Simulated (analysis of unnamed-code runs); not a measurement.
# V_Cl(2) in Li₂CdCl₄: formation energy and charge states

A Cl vacancy (V_Cl(2)) in Li₂CdCl₄ (Imma), in a supercell of 56 atoms, by PBEsol in Quantum ESPRESSO. The number in brackets tells inequivalent sites apart, in the order of the run's input. Formation energies are given with chemical potentials of the pure elements. For Cl this is the Cl-rich limit, where the defect costs the most; other conditions shift all charge states alike. The solid line is the lowest formation energy, dotted lines continue each charge state, and the slope is the charge.

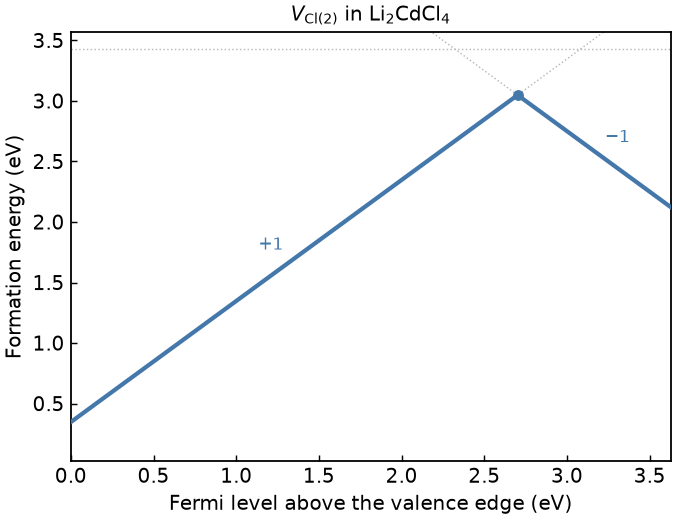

## Exercises

1. Which charge state is the lowest with the Fermi level 2.9 eV above the valence edge, and what does the defect cost there?
2. Where is the level ε(+1/−1)?
3. Does it act as a donor or an acceptor when the Fermi level is in the middle of the gap?

## Answers

1. −1, at 2.85 eV.
2. 2.70 eV above the valence edge, which is 0.92 eV below the conduction edge.
3. As a donor: it is positively charged.

Charge states from +1 to −1 were run. Charged states carry corrections for the periodic images and the potential's zero, of up to 0.39 eV. PBEsol gives a gap of 3.63 eV, probably less than the measured one, and it can misplace deep levels by an eV or more. Whether Li₂CdCl₄ takes this structure at room conditions isn't tested here.

Unless a measurement is named, the values are calculated.

Wall times in the study that this comes from, which may hold more runs than are used here (Li16Cd8Cl31, 55 atoms), on shared hosts:

| program | run | level | charge | k-mesh | cutoff | hardware | wall time |
| --- | --- | --- | --- | --- | --- | --- | --- |
| unnamed code | relaxation of atoms | PBEsol | -1 | 1×1×1 | 420 eV | 2 threads of AMD EPYC 9R14 (Zen 4) | 3.2 min |
| unnamed code | relaxation of atoms | PBEsol, spin-polarised | 0 | 1×1×1 | 420 eV | 2 threads of AMD EPYC 9R14 (Zen 4) | 5 min |
| unnamed code | relaxation of atoms | PBEsol | +1 | 1×1×1 | 420 eV | 2 threads of AMD EPYC 9R14 (Zen 4) | 2.5 min |
